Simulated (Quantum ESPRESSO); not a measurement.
# Electron bands of HfS₂

HfS₂ in the trigonal space group P3̄m1; a = 3.640 Å and c = 6.056 Å. The plot shows bands computed with PBE in Quantum ESPRESSO (a plane-wave cutoff of 680 eV). Dots are the computed points. Zero is the top of the valence band.

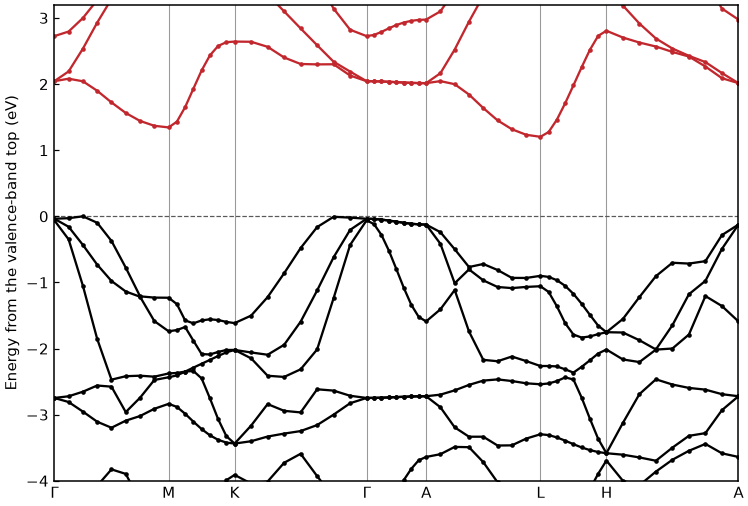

Along this path the valence-band top lies between Γ and M (about 25 % of the way from Γ) and the conduction-band bottom at L. That makes an indirect gap of 1.20 eV. Vertical transitions start at 2.00 eV, between Γ and M (about 38 % of the way from Γ). Another maximum, between Γ and K (about 25 % of the way from Γ), lies only 7 meV lower. PBE as a rule gives too small a gap, so the measured one is probably larger. Spin–orbit coupling is left out; with Hf in the crystal it would split and shift some of these bands, gaps included.

Measured cost of this study's runs, whether or not they are used above (Quantum ESPRESSO's pw.x, PBE, HfS2, 3 atoms, cutoff 50 Ry), all on 4 MPI ranks of Arm Neoverse V2, shared host:

| run | k-mesh | wall time |
| --- | --- | --- |
| SCF | 6×6×4 | 4.8 s |
| bands at fixed density | – | 5.1 s |

Each time is that of one step. Some steps read the files of earlier runs, which need not all be listed here.

[This study's Quantum ESPRESSO runs used version 7.5.]
